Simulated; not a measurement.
**Ir: 5 runs along one coordinate**

System: Ir (P-1, 1 atom in the cell).
Method: DFT LDA, scalar-relativistic, plane waves, PAW, PAW set soft_1, no spin polarisation.

The 5 runs differ only in the geometry, by a strain of the cell at fixed fractional positions. Against run 3, the strain is εxy = 0.05 η, εyy = 0.06 η, εyz = 0.99 η and εzz = 0.05 η. The structure derives from an entry of the Crystallography Open Database.

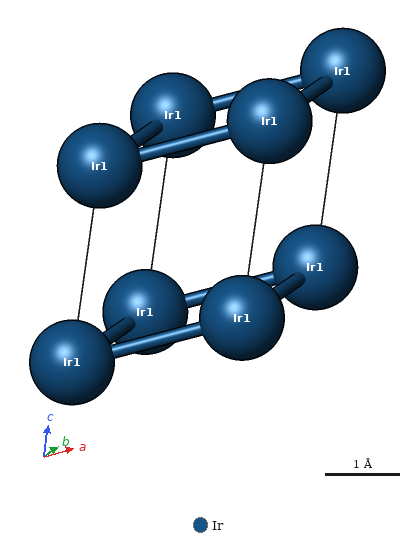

Figure 1. The structure of run 3 (ball-and-stick view of the cell of the calculation, set on other vectors, seen slightly off an axis; atoms are numbered from 1 in the order of the input).

### Input of run 3
```yaml
crystal:
  lattice:
    - [-0.2095946661, 1.8006087226, 1.8006087226]
    - [1.6958113896, -0.1047973331, 1.6958113896]
    - [1.9054060557, 1.9054060557, -0.3143919992]
  atoms:
    - { symbol: Ir, position: [0.0, 0.0, 0.0] }
basis:
  ecutwfc: 420
kpoints:
  mp_grid: { grid: [20, 20, 20] }
hamiltonian:
  xc: lda
  pseudopotentials: { kind: paw, paw: { folder: soft_1 } }
scf:
  occupations: { method: gaussian, width: 0.15 }
output:
  forces: true
  stress: true
  eigenvalues: true
```

Command:
```bash
dft run input.yaml --threads 1 --pin off --max-ram 2048MiB --backend cpu --events-out ev --progress --plain --runs-dir out
```

Run 4 differs from it as follows:
```diff
-    - [-0.2095946661, 1.8006087226, 1.8006087226]
-    - [1.6958113896, -0.1047973331, 1.6958113896]
-    - [1.9054060557, 1.9054060557, -0.3143919992]
+    - [-0.2095946661, 1.8530073892, 1.8530073892]
+    - [1.6958113896, -0.0523986665, 1.6958113896]
+    - [1.9054060557, 1.9054060557, -0.2619933327]
```

### Results, with one run withheld

| run | strain parameter η (%) | free energy per atom, from the lowest run given (meV) | pressure (GPa) |
| --- | --- | --- | --- |
| 1 | −5.5845 | 512.26 | 51.23 |
| 2 | −2.7922 | 288.06 | 40.41 |
| 3 | 0.0000 | 129.40 | 32.82 |
| 4 | 2.7922 | ? | ? |
| 5 | 5.5845 | 0.00 | 26.76 |

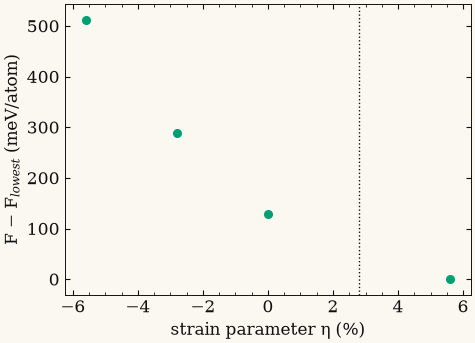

Figure 2. Free energy per atom of the runs given; the dotted line marks run 4.

Estimate the energy of run 4 from the others.

A quadratic polynomial in the coordinate, fitted to the 4 runs given, misses them by at most 0.63 meV per atom. With x = η + 0.6980, it reads F = 162.91 − 51.527 x + 4.0762 x² (meV per atom). At run 4 it gives 32.72 meV per atom, and the run itself gives 32.89. The fit has no minimum inside this range.

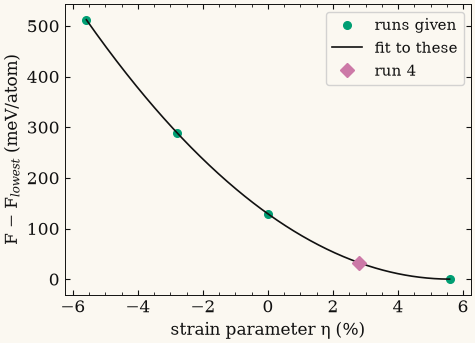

Figure 3. The fit and the withheld run.

### Output, shortened to warnings, some set-up lines, iterations and results (run 4)
```
Warning: [file] the record states the generating functional pbe (its physics header spells it `PBE`), which answers neither for hamiltonian.xc's functional nor for the lda family's — results may be inconsistent (PPs are generated against a specific XC)
Basis set: ecut = 420 eV, 273 PW (Γ)
Symmetry: 2 space group operations
k-points: 4004 of 8000
Initial density: superposition of atomic densities (chi_scale 0.1, normalization cell)
[...]
SCF iter   1: F=—  HF=-11663.971583 eV  |F-HF|=—  |Δ(HF+E_count)|=         —  Δρ=4.92e-2  dr2=1.81e-1  ethr=3.10e-3  ⟨swp⟩=5.0  Hψ=272078  notcnv=0
SCF iter   2: F=—  HF=-11663.915081 eV  |F-HF|=—  |Δ(HF+E_count)|=   5.65e-2  Δρ=2.54e-2  dr2=4.47e-2  ethr=1.07e-3  ⟨swp⟩=1.9  Hψ=94750  notcnv=0  defer=757
SCF iter   3: F=—  HF=-11663.897845 eV  |F-HF|=—  |Δ(HF+E_count)|=   1.72e-2  Δρ=1.71e-3  dr2=1.41e-4  ethr=2.63e-4  ⟨swp⟩=2.0  Hψ=75234  notcnv=0  defer=757
SCF iter   4: F=—  HF=-11663.897965 eV  |F-HF|=—  |Δ(HF+E_count)|=   1.20e-4  Δρ=5.56e-4  dr2=2.75e-5  ethr=8.27e-7  ⟨swp⟩=2.3  Hψ=82309  notcnv=0  defer=757
SCF iter   5: F=—  HF=-11663.897956 eV  |F-HF|=—  |Δ(HF+E_count)|=   8.54e-6  Δρ=4.09e-5  dr2=1.22e-7  ethr=1.62e-7  ⟨swp⟩=2.5  Hψ=82760  notcnv=0  defer=772
SCF iter   6: F=-11663.897956 eV  HF=-11663.897956 eV  |F-HF|=9.86e-10  |Δ(HF+E_count)|=   7.62e-8  Δρ=5.76e-6  dr2=1.02e-9  ethr=5.88e-10  ⟨swp⟩=5.9  Hψ=225713  notcnv=0
SCF 1 converged in 6 iterations: F = -11663.897956 eV  dr2 = 1.02e-9
SCF converged after 6 iterations
Free energy (F): -11663.897956 eV
Harris-Foulkes:  -11663.897956 eV  (|F-HF|=9.86e-10)
Internal energy: -11663.884138 eV  (E = F + TS)
E sigma→0 (E₀):  -11663.891047 eV
Entropy (-TS):   -0.013819 eV (-13.819 meV/atom)
Fermi energy:    26.423864 eV
--- Per-component energies (eV) ---
  E_band       = -72.458191
  E_kinetic    = 544.692422
  E_local      = -1093.357215  (includes V_loc(G=0)·N_el)
  E_nonlocal   = 197.984546
  E_hartree    = 411.965090
  E_xc         = -230.455132
  E_vxc        = -258.382578  (∫ρ·V_xc dr)
  E_paw        = -8994.773965  (= ΣΔE_a)
  E_vpaw       = -287.325643  (= ΣTr[D̂ρ^β])
  E_aug_tail   = 0.000334  (compensation charges beyond the density's cutoff)
  E_ewald      = -2500.351900
  E_core_change = 0.411683  (= ΣΔE_core)
  E_smearing   = -0.013819  (= −TS)
  E_closure    = 0.000000  (closes the sum)
  Σ components = -11663.897956   (vs F -11663.897956, Δ=0.00e0)
--- Forces (eV/Å), atoms counted from 1 ---
  atom   1  Ir     0.00000000     0.00000000     0.00000000
  max |Σ_I F_I| component: 0.00e0 eV/Å
--- Stress (GPa, compression-positive) ---
       40.893133       0.541095      61.771191
        0.541096       0.725009      13.078982
       61.771191      13.078981      43.240969
  P = ⅓ Tr σ = 28.2864 GPa (282.864 kbar)
```

The program warns: the PAW datasets were made with another functional. Spin–orbit coupling is left out, which matters for Ir.

Time and hardware: 5 timed runs behind this (LDA single point) took 5.2 to 20 s of wall time each (median 20 s), on one thread of Intel Xeon 6975P-C (Granite Rapids). The hosts were shared, and the program was a development build.
